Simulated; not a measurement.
Run report: Ge8F, geometry relaxation (part 1 of 4)

Ge8F (slab, 18 atoms in the cell), computed with DFT PBE+D3(BJ), scalar-relativistic, plane waves, PAW, no spin polarisation.

The structure derives from an entry of the Crystallography Open Database. The input holds or restrains some coordinates. Forces given for the steps count only the free coordinates. It belongs to a series of runs on one base structure; here: 1 F2 a cell, tilted, over a top Ge site. Figures and captions count atoms from 1; the log counts them from 0 in places.

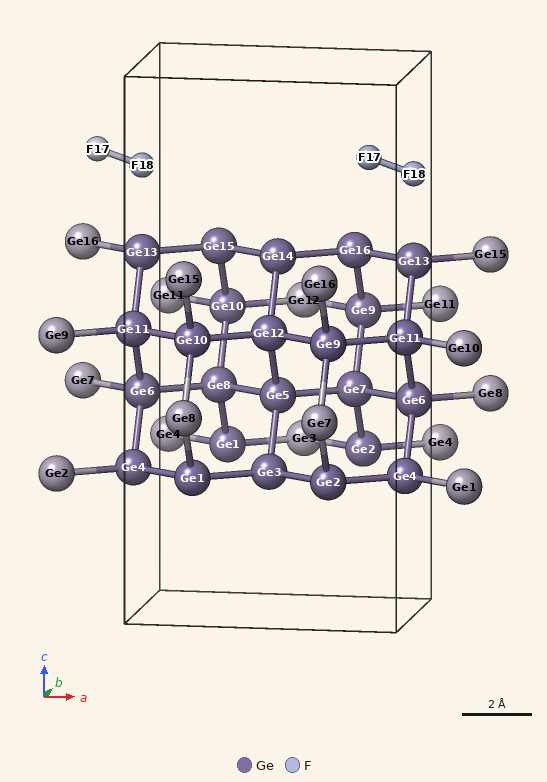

**Figure 1.** The structure as given in the input (ball-and-stick view of the cell of the calculation, with the vacuum cut short, seen slightly off an axis; neighbours outside the cell are drawn fainter; atoms are numbered from 1 in the order of the input). An atom can appear more than once, as a periodic image.

### Input file
```yaml
crystal:
  lattice:
    - [8.0601468099, 0.0, 0.0]
    - [0.0, 5.6993844666, 0.0]
    - [0.0, 0.0, 24.5634101074]
  atoms:
    - { symbol: Ge, position: [0.25, 0.0, 0.325687678] }
    - { symbol: Ge, position: [0.75, 0.0, 0.325687678] }
    - { symbol: Ge, position: [0.5, 0.25, 0.325687678] }
    - { symbol: Ge, position: [0.0, 0.25, 0.325687678] }
    - { symbol: Ge, position: [0.5, 0.5, 0.407721756] }
    - { symbol: Ge, position: [0.0, 0.5, 0.407721756] }
    - { symbol: Ge, position: [0.75, 0.75, 0.407721756] }
    - { symbol: Ge, position: [0.25, 0.75, 0.407721756] }
    - { symbol: Ge, position: [0.75, -0.0021244953, 0.4926273546] }
    - { symbol: Ge, position: [0.25, -0.0021244953, 0.4926273546] }
    - { symbol: Ge, position: [0.0, 0.2521244953, 0.4926273546] }
    - { symbol: Ge, position: [0.5, 0.2521244953, 0.4926273546] }
    - { symbol: Ge, position: [0.0, 0.4985261271, 0.5752333483] }
    - { symbol: Ge, position: [0.5, 0.4985261271, 0.5752333483] }
    - { symbol: Ge, position: [0.25, 0.7514738729, 0.5752333483] }
    - { symbol: Ge, position: [0.75, 0.7514738729, 0.5752333483] }
    - { symbol: F, position: [-0.1546424946, 0.4240468134, 0.7013681149] }
    - { symbol: F, position: [0.0, 0.4985261271, 0.6802676244] }
basis:
  ecutwfc: 420
kpoints:
  mp_grid: { grid: [3, 4, 1] }
hamiltonian:
  xc: pbe
  dispersion: d3bj
scf:
  occupations: { method: gaussian, width: 0.1 }
output:
  forces: true
  eigenvalues: true
  write_density: true
  write_potential: true
  elf: true
  volumetric_format: npy
relax:
  adjacent_minimum: "off"
  f_tol: 0.04
  max_steps: 100
  constraints: [{ sites: [0, 1, 2, 3, 4, 5, 6, 7] }]
efield:
  axis: 3
  dipole_correction: true
  ramp_width: 0.04
```

Run on 4 threads of Arm Neoverse V2, 24 GiB of memory available, shared host.

Run as:
```bash
dft run input.yaml --threads 4 --pin off --max-ram 10240MiB --backend cpu --events-out ev --progress --plain --runs-dir out
```

### Log
```
Engine: dft, aarch64-unknown-linux-gnu
Pseudopotentials: kind: paw
Pseudopotential: Ge, paw, valence charge 14, recommended cutoff 420 eV (normal), Ge.paw
Pseudopotential: F, paw, valence charge 7, recommended cutoff 420 eV (normal), F.paw
Functional definition: PBE
  parameter kappa = 0.804
  parameter beta = 0.06672455060314922
  exchange = pbe_x(kappa = kappa, mu = beta*pi^2/3)
  correlation = pbe_c(beta = beta)
Crystal: 18 atoms, lattice volume = 1128.391 Å³
Basis set: ecut = 420 eV, 22159 PW (Γ), exchange–correlation on 108×80×360 points (8 copies of the dense FFT grid, shifted against one another)
Bands: 143, of which v1, the nominal top of the filled ones, is band 119 counted from 1 (118 counted from 0)
Symmetry: 1 space group operations
Space group: P1 (ITA 1), of the structure as read, at distance tolerance 1.0e-4 Å
k-points: 7 of 12 (time reversal used)
Non-local potential: Ge, projectors of the file, l = 0: 2, l = 1: 2, l = 2: 3, l = 3: 1
Non-local potential: F, projectors of the file, l = 0: 2, l = 1: 2, l = 2: 1
PAW form: soft (Blöchl's): semilocal exchange-correlation on the pseudo side does not see the compensation charge
PAW one-centre angular grid: Ge, 590 points (default); XC on 64 Gauss nodes
PAW one-centre angular grid: F, 110 points (default); XC on 64 Gauss nodes
Initial density: superposition of atomic densities (neutral atoms: chi_scale 0, normalization atom), corrected by the library's trained network
Initial wavefunctions: pseudopotential atomic-orbital guess
Functional: x = pbe(κ = 0.804, μ = 0.2195149727645171), c = pbe(β = 0.06672455060314922)
SCF iter   1: F=—  HF=-70328.094131 eV  |F-HF|=—  |Δ(HF+E_count)|=         —  Δρ=3.07e-3  dr2=2.02e-1  ethr=1.77e-3  p=-0.258 e·Å  D=-4.14e-2 V/Å  ΔV_dip=1.02 eV  dr2_dipole=1.90e-2  V_vac-E_F(+/−)=5.64/4.62 eV  ⟨swp⟩=5.7  Hψ=4135  notcnv=0  defer=34
efield: sawtooth ramp at fractional position 0.9935 (placed from the atoms, in the widest stretch of the axis that holds none; the zero of the levels goes with the place), width 0.0400; the density the first Hamiltonian is built on has a dipole p = -0.258 e·Å; the dipole correction subtracts the counter field D = -4.14e-2 V/Å, which shifts the + side's vacuum level by +1.02 eV against the − side's; the planar-averaged density in the ramp window peaks in size at 4.4e-5 e/Å³
preconditioner: auto → LDOS  [metal: Δε(μ)=0.028 eV  Ē_g=21.260 eV  σ=0.100 eV  W_gap=0.16  n_scr=178 (ndim 8)  ℏωp=17.0 eV  f_vac=0.601  D(μ)=8.95/eV (n_scr^D=28)  β→1.0]
SCF iter   2: F=—  HF=-70328.062248 eV  |F-HF|=—  |Δ(HF+E_count)|=   3.19e-2  Δρ=2.61e-3  dr2=1.30e-1  ethr=8.50e-5  p=-0.220 e·Å  D=-3.52e-2 V/Å  ΔV_dip=0.87 eV  dr2_dipole=3.34e-2  V_vac-E_F(+/−)=5.47/4.60 eV  ⟨swp⟩=2.0  Hψ=1454  notcnv=0  defer=93
SCF iter   3: F=—  HF=-70328.059892 eV  |F-HF|=—  |Δ(HF+E_count)|=   2.36e-3  Δρ=6.39e-4  dr2=6.28e-3  ethr=5.44e-5  p=-0.225 e·Å  D=-3.62e-2 V/Å  ΔV_dip=0.89 eV  dr2_dipole=2.27e-6  V_vac-E_F(+/−)=5.49/4.60 eV  ⟨swp⟩=2.0  Hψ=1187  notcnv=0  defer=93
SCF iter   4: F=—  HF=-70328.062172 eV  |F-HF|=—  |Δ(HF+E_count)|=   2.28e-3  Δρ=4.47e-4  dr2=2.20e-3  ethr=2.64e-6  p=-0.222 e·Å  D=-3.56e-2 V/Å  ΔV_dip=0.88 eV  dr2_dipole=8.03e-5  V_vac-E_F(+/−)=5.47/4.59 eV  ⟨swp⟩=3.0  Hψ=2001  notcnv=0  defer=93
SCF iter   5: F=—  HF=-70328.062787 eV  |F-HF|=—  |Δ(HF+E_count)|=   6.15e-4  Δρ=3.44e-4  dr2=1.15e-3  ethr=9.24e-7  p=-0.221 e·Å  D=-3.55e-2 V/Å  ΔV_dip=0.87 eV  dr2_dipole=1.32e-4  V_vac-E_F(+/−)=5.46/4.59 eV  ⟨swp⟩=2.3  Hψ=1299  notcnv=0  defer=82
SCF iter   6: F=—  HF=-70328.063318 eV  |F-HF|=—  |Δ(HF+E_count)|=   5.31e-4  Δρ=2.39e-4  dr2=4.60e-4  ethr=4.82e-7  p=-0.221 e·Å  D=-3.55e-2 V/Å  ΔV_dip=0.87 eV  dr2_dipole=9.22e-6  V_vac-E_F(+/−)=5.46/4.59 eV  ⟨swp⟩=1.0  Hψ=908  notcnv=0  defer=82
SCF iter   7: F=—  HF=-70328.063727 eV  |F-HF|=—  |Δ(HF+E_count)|=   4.09e-4  Δρ=1.49e-4  dr2=1.88e-4  ethr=1.93e-7  p=-0.221 e·Å  D=-3.55e-2 V/Å  ΔV_dip=0.87 eV  dr2_dipole=4.57e-6  V_vac-E_F(+/−)=5.46/4.59 eV  ⟨swp⟩=3.0  Hψ=1893  notcnv=0  defer=82
SCF iter   8: F=—  HF=-70328.063944 eV  |F-HF|=—  |Δ(HF+E_count)|=   2.17e-4  Δρ=8.55e-5  dr2=7.81e-5  ethr=7.90e-8  p=-0.222 e·Å  D=-3.55e-2 V/Å  ΔV_dip=0.87 eV  dr2_dipole=7.16e-6  V_vac-E_F(+/−)=5.47/4.59 eV  ⟨swp⟩=2.3  Hψ=1800  notcnv=0  defer=78
SCF iter   9: F=—  HF=-70328.064079 eV  |F-HF|=—  |Δ(HF+E_count)|=   1.35e-4  Δρ=3.34e-5  dr2=1.73e-5  ethr=1.68e-8  p=-0.222 e·Å  D=-3.56e-2 V/Å  ΔV_dip=0.87 eV  dr2_dipole=3.67e-6  V_vac-E_F(+/−)=5.47/4.59 eV  ⟨swp⟩=20.3  Hψ=9874  notcnv=0
SCF iter  10: F=-70328.064117 eV  HF=-70328.064111 eV  |F-HF|=5.96e-6  |Δ(HF+E_count)|=   3.18e-5  Δρ=9.45e-6  dr2=1.29e-6  ethr=7.28e-9  p=-0.222 e·Å  D=-3.56e-2 V/Å  ΔV_dip=0.87 eV  dr2_dipole=2.26e-7  V_vac-E_F(+/−)=5.47/4.59 eV  ⟨swp⟩=12.4  Hψ=7296  notcnv=0
SCF 1 converged in 10 iterations: F = -70328.064117 eV  dr2 = 1.29e-6
  greatest PAW one-centre occupation: 0.998 electrons in one spin orbital (limit 2), on the Ge atom at site 12 (counted from 0), in its partial waves of l = 2
relax step   1: F+E_penalty+E_count = -70328.06411650 eV  Δ(F+E_penalty+E_count) = +0.000e0 eV  max|allowed force component| = 3.371e0 eV/Å  Δτ_max = 0.0000 Å  (10 SCF iters, dr2 threshold 4.00e-5 eV, accepted)
Initial density: handed on by an earlier stage of this run
Initial wavefunctions: those handed on with the density
SCF iter   1: F=—  HF=-70329.296749 eV  |F-HF|=—  |Δ(HF+E_count)|=         —  Δρ=3.63e-2  dr2=2.56e1  ethr=3.10e-3  p=-0.222 e·Å  D=-3.56e-2 V/Å  ΔV_dip=0.87 eV  dr2_dipole=7.10e0  V_vac-E_F(+/−)=5.67/4.80 eV  ⟨swp⟩=3.0  Hψ=2248  notcnv=0  defer=93
efield: sawtooth ramp at fractional position 0.9935 (handed on by an earlier solve), width 0.0400; the density the first Hamiltonian is built on has a dipole p = -0.222 e·Å; the dipole correction subtracts the counter field D = -3.56e-2 V/Å, which shifts the + side's vacuum level by +0.87 eV against the − side's; the planar-averaged density in the ramp window peaks in size at 1.8e-5 e/Å³
preconditioner: auto → LDOS  [insulator: Δε(μ)=0.176 eV  Ē_g=21.325 eV  σ=0.100 eV  W_gap=0.75  n_scr=178 (ndim 8)  ℏωp=17.1 eV  f_vac=0.600  D(μ)=7.01/eV (n_scr^D=18)  ε∞_Penn≈1.6  β→1.0]
SCF iter   2: F=—  HF=-70335.918326 eV  |F-HF|=—  |Δ(HF+E_count)|=    6.62e0  Δρ=9.50e-2  dr2=2.55e2  ethr=3.10e-3  p=-0.989 e·Å  D=-1.59e-1 V/Å  ΔV_dip=3.90 eV  dr2_dipole=7.46e1  V_vac-E_F(+/−)=7.98/4.09 eV  ⟨swp⟩=3.0  Hψ=1529  notcnv=0  defer=99  recentre
SCF iter   3: F=—  HF=-70328.522805 eV  |F-HF|=—  |Δ(HF+E_count)|=    7.40e0  Δρ=1.43e-2  dr2=2.25e0  ethr=3.10e-3  p=-0.300 e·Å  D=-4.82e-2 V/Å  ΔV_dip=1.18 eV  dr2_dipole=6.62e-1  V_vac-E_F(+/−)=5.84/4.66 eV  ⟨swp⟩=2.0  Hψ=2043  notcnv=0  defer=113
SCF iter   4: F=—  HF=-70328.517160 eV  |F-HF|=—  |Δ(HF+E_count)|=   5.65e-3  Δρ=1.40e-2  dr2=9.49e-1  ethr=9.47e-4  p=-0.373 e·Å  D=-5.98e-2 V/Å  ΔV_dip=1.47 eV  dr2_dipole=1.62e-1  V_vac-E_F(+/−)=6.04/4.58 eV  ⟨swp⟩=2.0  Hψ=1180  notcnv=0  defer=109
SCF iter   5: F=—  HF=-70328.473719 eV  |F-HF|=—  |Δ(HF+E_count)|=   4.34e-2  Δρ=6.80e-3  dr2=2.88e-1  ethr=3.99e-4  p=-0.408 e·Å  D=-6.55e-2 V/Å  ΔV_dip=1.61 eV  dr2_dipole=7.69e-3  V_vac-E_F(+/−)=6.21/4.60 eV  ⟨swp⟩=2.0  Hψ=1800  notcnv=0  defer=107
SCF iter   6: F=—  HF=-70328.445849 eV  |F-HF|=—  |Δ(HF+E_count)|=   2.79e-2  Δρ=2.67e-3  dr2=7.95e-2  ethr=1.21e-4  p=-0.423 e·Å  D=-6.78e-2 V/Å  ΔV_dip=1.67 eV  dr2_dipole=1.71e-2  V_vac-E_F(+/−)=6.28/4.61 eV  ⟨swp⟩=2.0  Hψ=1994  notcnv=0  defer=101
SCF iter   7: F=—  HF=-70328.438355 eV  |F-HF|=—  |Δ(HF+E_count)|=   7.49e-3  Δρ=1.81e-3  dr2=4.46e-2  ethr=3.34e-5  p=-0.438 e·Å  D=-7.03e-2 V/Å  ΔV_dip=1.73 eV  dr2_dipole=7.75e-3  V_vac-E_F(+/−)=6.32/4.59 eV  ⟨swp⟩=2.0  Hψ=1727  notcnv=0  defer=101
SCF iter   8: F=—  HF=-70328.444465 eV  |F-HF|=—  |Δ(HF+E_count)|=   6.11e-3  Δρ=2.11e-3  dr2=1.96e-2  ethr=1.87e-5  p=-0.444 e·Å  D=-7.12e-2 V/Å  ΔV_dip=1.75 eV  dr2_dipole=9.33e-5  V_vac-E_F(+/−)=6.35/4.60 eV  ⟨swp⟩=2.0  Hψ=980  notcnv=0  defer=101
SCF iter   9: F=—  HF=-70328.443743 eV  |F-HF|=—  |Δ(HF+E_count)|=   7.22e-4  Δρ=1.97e-3  dr2=1.61e-2  ethr=8.23e-6  p=-0.440 e·Å  D=-7.06e-2 V/Å  ΔV_dip=1.73 eV  dr2_dipole=9.18e-4  V_vac-E_F(+/−)=6.34/4.60 eV  ⟨swp⟩=2.0  Hψ=1009  notcnv=0  defer=101
SCF iter  10: F=—  HF=-70328.441869 eV  |F-HF|=—  |Δ(HF+E_count)|=   1.87e-3  Δρ=1.94e-4  dr2=4.54e-4  ethr=6.77e-6  p=-0.432 e·Å  D=-6.93e-2 V/Å  ΔV_dip=1.70 eV  dr2_dipole=1.23e-5  V_vac-E_F(+/−)=6.30/4.60 eV  ⟨swp⟩=2.0  Hψ=1674  notcnv=0  defer=101
SCF iter  11: F=—  HF=-70328.441849 eV  |F-HF|=—  |Δ(HF+E_count)|=   2.05e-5  Δρ=1.32e-4  dr2=2.49e-4  ethr=1.91e-7  p=-0.432 e·Å  D=-6.92e-2 V/Å  ΔV_dip=1.70 eV  dr2_dipole=7.70e-5  V_vac-E_F(+/−)=6.30/4.60 eV  ⟨swp⟩=2.0  Hψ=1737  notcnv=0  defer=101
SCF iter  12: F=-70328.441891 eV  HF=-70328.441901 eV  |F-HF|=1.02e-5  |Δ(HF+E_count)|=   5.22e-5  Δρ=4.25e-5  dr2=2.62e-5  ethr=4.20e-8  p=-0.432 e·Å  D=-6.93e-2 V/Å  ΔV_dip=1.70 eV  dr2_dipole=7.62e-6  V_vac-E_F(+/−)=6.30/4.60 eV  ⟨swp⟩=20.4  Hψ=8752  notcnv=0
SCF 2 converged in 12 iterations: F = -70328.441891 eV  dr2 = 2.62e-5
[... from here on the iterations of each SCF are left out, up to the last one ...]
relax step   2: F+E_penalty+E_count = -70328.44189096 eV  Δ(F+E_penalty+E_count) = -3.778e-1 eV  max|allowed force component| = 1.897e0 eV/Å  Δτ_max = 0.1948 Å  (12 SCF iters, dr2 threshold 1.00e-4 eV, accepted)
[... from here on the SCF iterations and repeated set-up lines of each step are left out, up to the last step ...]
SCF 3 converged in 12 iterations: F = -70328.768359 eV  dr2 = 6.73e-7
relax step   3: F+E_penalty+E_count = -70328.76835937 eV  Δ(F+E_penalty+E_count) = -3.265e-1 eV  max|allowed force component| = 2.206e0 eV/Å  Δτ_max = 0.1946 Å  (12 SCF iters, dr2 threshold 1.00e-4 eV, accepted)
SCF 4 converged in 15 iterations: F = -70329.363136 eV  dr2 = 1.15e-5
relax step   4: F+E_penalty+E_count = -70329.36313565 eV  Δ(F+E_penalty+E_count) = -5.948e-1 eV  max|allowed force component| = 2.566e0 eV/Å  Δτ_max = 0.1954 Å  (15 SCF iters, dr2 threshold 1.00e-4 eV, accepted)
SCF 5 converged in 10 iterations: F = -70329.768501 eV  dr2 = 9.01e-6
relax step   5: F+E_penalty+E_count = -70329.76850102 eV  Δ(F+E_penalty+E_count) = -4.054e-1 eV  max|allowed force component| = 2.789e0 eV/Å  Δτ_max = 0.1944 Å  (10 SCF iters, dr2 threshold 1.00e-4 eV, accepted)
SCF 6 converged in 10 iterations: F = -70330.142116 eV  dr2 = 7.20e-5
relax step   6: F+E_penalty+E_count = -70330.14211613 eV  Δ(F+E_penalty+E_count) = -3.736e-1 eV  max|allowed force component| = 2.610e0 eV/Å  Δτ_max = 0.1945 Å  (10 SCF iters, dr2 threshold 1.00e-4 eV, accepted)
SCF 7 converged in 15 iterations: F = -70330.614019 eV  dr2 = 1.77e-5
relax step   7: F+E_penalty+E_count = -70330.61401855 eV  Δ(F+E_penalty+E_count) = -4.719e-1 eV  max|allowed force component| = 9.054e-1 eV/Å  Δτ_max = 0.1945 Å  (15 SCF iters, dr2 threshold 1.00e-4 eV, accepted)
SCF 8 converged in 12 iterations: F = -70330.904488 eV  dr2 = 2.24e-6
relax step   8: F+E_penalty+E_count = -70330.90448767 eV  Δ(F+E_penalty+E_count) = -2.905e-1 eV  max|allowed force component| = 1.178e0 eV/Å  Δτ_max = 0.1941 Å  (12 SCF iters, dr2 threshold 9.86e-5 eV, accepted)
SCF 9 converged in 10 iterations: F = -70331.230744 eV  dr2 = 5.23e-5
relax step   9: F+E_penalty+E_count = -70331.23074423 eV  Δ(F+E_penalty+E_count) = -3.263e-1 eV  max|allowed force component| = 6.100e-1 eV/Å  Δτ_max = 0.1952 Å  (10 SCF iters, dr2 threshold 1.00e-4 eV, accepted)
SCF 10 converged in 11 iterations: F = -70331.521052 eV  dr2 = 1.40e-5
relax step  10: F+E_penalty+E_count = -70331.52105202 eV  Δ(F+E_penalty+E_count) = -2.903e-1 eV  max|allowed force component| = 8.954e-1 eV/Å  Δτ_max = 0.1952 Å  (11 SCF iters, dr2 threshold 9.98e-5 eV, accepted)
SCF 11 converged in 9 iterations: F = -70331.851035 eV  dr2 = 3.21e-6
relax step  11: F+E_penalty+E_count = -70331.85103544 eV  Δ(F+E_penalty+E_count) = -3.300e-1 eV  max|allowed force component| = 1.255e0 eV/Å  Δτ_max = 0.1950 Å  (9 SCF iters, dr2 threshold 1.00e-4 eV, accepted)
SCF 12 converged in 5 iterations: F = -70332.234793 eV  dr2 = 3.12e-6
relax step  12: F+E_penalty+E_count = -70332.23479257 eV  Δ(F+E_penalty+E_count) = -3.838e-1 eV  max|allowed force component| = 1.507e0 eV/Å  Δτ_max = 0.1950 Å  (5 SCF iters, dr2 threshold 1.00e-4 eV, accepted)
SCF 13 converged in 5 iterations: F = -70332.640467 eV  dr2 = 4.31e-6
relax step  13: F+E_penalty+E_count = -70332.64046653 eV  Δ(F+E_penalty+E_count) = -4.057e-1 eV  max|allowed force component| = 1.567e0 eV/Å  Δτ_max = 0.1950 Å  (5 SCF iters, dr2 threshold 1.00e-4 eV, accepted)
SCF 14 converged in 6 iterations: F = -70333.015219 eV  dr2 = 6.87e-7
relax step  14: F+E_penalty+E_count = -70333.01521862 eV  Δ(F+E_penalty+E_count) = -3.748e-1 eV  max|allowed force component| = 1.289e0 eV/Å  Δτ_max = 0.1949 Å  (6 SCF iters, dr2 threshold 1.00e-4 eV, accepted)
SCF 15 converged in 6 iterations: F = -70333.297418 eV  dr2 = 1.48e-6
relax step  15: F+E_penalty+E_count = -70333.29741835 eV  Δ(F+E_penalty+E_count) = -2.822e-1 eV  max|allowed force component| = 6.222e-1 eV/Å  Δτ_max = 0.1968 Å  (6 SCF iters, dr2 threshold 1.00e-4 eV, accepted)
SCF 16 converged in 5 iterations: F = -70333.483291 eV  dr2 = 1.67e-5
relax step  16: F+E_penalty+E_count = -70333.48329106 eV  Δ(F+E_penalty+E_count) = -1.859e-1 eV  max|allowed force component| = 4.785e-1 eV/Å  Δτ_max = 0.2000 Å  (5 SCF iters, dr2 threshold 9.02e-5 eV, accepted)
SCF 17 converged in 5 iterations: F = -70333.693540 eV  dr2 = 3.84e-5
relax step  17: F+E_penalty+E_count = -70333.69354018 eV  Δ(F+E_penalty+E_count) = -2.102e-1 eV  max|allowed force component| = 4.996e-1 eV/Å  Δτ_max = 0.1938 Å  (5 SCF iters, dr2 threshold 5.33e-5 eV, accepted)
SCF 18 converged in 5 iterations: F = -70333.941187 eV  dr2 = 4.85e-5
relax step  18: F+E_penalty+E_count = -70333.94118711 eV  Δ(F+E_penalty+E_count) = -2.476e-1 eV  max|allowed force component| = 6.100e-1 eV/Å  Δτ_max = 0.1950 Å  (5 SCF iters, dr2 threshold 1.00e-4 eV, accepted)
SCF 19 converged in 5 iterations: F = -70334.201405 eV  dr2 = 4.28e-5
relax step  19: F+E_penalty+E_count = -70334.20140456 eV  Δ(F+E_penalty+E_count) = -2.602e-1 eV  max|allowed force component| = 5.385e-1 eV/Å  Δτ_max = 0.1949 Å  (5 SCF iters, dr2 threshold 1.00e-4 eV, accepted)
SCF 20 converged in 5 iterations: F = -70334.410298 eV  dr2 = 2.09e-5
relax step  20: F+E_penalty+E_count = -70334.41029835 eV  Δ(F+E_penalty+E_count) = -2.089e-1 eV  max|allowed force component| = 5.328e-1 eV/Å  Δτ_max = 0.1948 Å  (5 SCF iters, dr2 threshold 1.00e-4 eV, accepted)
SCF 21 converged in 5 iterations: F = -70334.578087 eV  dr2 = 1.38e-5
relax step  21: F+E_penalty+E_count = -70334.57808691 eV  Δ(F+E_penalty+E_count) = -1.678e-1 eV  max|allowed force component| = 4.279e-1 eV/Å  Δτ_max = 0.1950 Å  (5 SCF iters, dr2 threshold 1.00e-4 eV, accepted)
SCF 22 converged in 5 iterations: F = -70334.703003 eV  dr2 = 9.44e-6
relax step  22: F+E_penalty+E_count = -70334.70300341 eV  Δ(F+E_penalty+E_count) = -1.249e-1 eV  max|allowed force component| = 3.953e-1 eV/Å  Δτ_max = 0.1950 Å  (5 SCF iters, dr2 threshold 1.00e-4 eV, accepted)
SCF 23 converged in 5 iterations: F = -70334.808961 eV  dr2 = 5.18e-6
relax step  23: F+E_penalty+E_count = -70334.80896058 eV  Δ(F+E_penalty+E_count) = -1.060e-1 eV  max|allowed force component| = 3.207e-1 eV/Å  Δτ_max = 0.2000 Å  (5 SCF iters, dr2 threshold 1.00e-4 eV, accepted)
SCF 24 converged in 5 iterations: F = -70334.894657 eV  dr2 = 7.67e-6
relax step  24: F+E_penalty+E_count = -70334.89465743 eV  Δ(F+E_penalty+E_count) = -8.570e-2 eV  max|allowed force component| = 3.076e-1 eV/Å  Δτ_max = 0.1989 Å  (5 SCF iters, dr2 threshold 6.77e-5 eV, accepted)
SCF 25 converged in 5 iterations: F = -70334.960201 eV  dr2 = 1.27e-5
relax step  25: F+E_penalty+E_count = -70334.96020093 eV  Δ(F+E_penalty+E_count) = -6.554e-2 eV  max|allowed force component| = 1.346e-1 eV/Å  Δτ_max = 0.1949 Å  (5 SCF iters, dr2 threshold 6.23e-5 eV, accepted)
SCF 26 converged in 7 iterations: F = -70335.005606 eV  dr2 = 1.07e-6
relax step  26: F+E_penalty+E_count = -70335.00560612 eV  Δ(F+E_penalty+E_count) = -4.541e-2 eV  max|allowed force component| = 2.004e-1 eV/Å  Δτ_max = 0.1950 Å  (7 SCF iters, dr2 threshold 3.47e-6 eV, accepted)
SCF 27 converged in 6 iterations: F = -70335.029766 eV  dr2 = 7.01e-6
relax step  27: F+E_penalty+E_count = -70335.02976645 eV  Δ(F+E_penalty+E_count) = -2.416e-2 eV  max|allowed force component| = 1.331e-1 eV/Å  Δτ_max = 0.1937 Å  (6 SCF iters, dr2 threshold 7.69e-6 eV, accepted)
SCF 28 converged in 6 iterations: F = -70335.033915 eV  dr2 = 4.68e-6
```

Run time: the PBE+D3(BJ) relaxation behind this (18 atoms in its input) took 19 min of wall time on 4 threads of Arm Neoverse V2. The machine was shared with other jobs. The program was a development build.
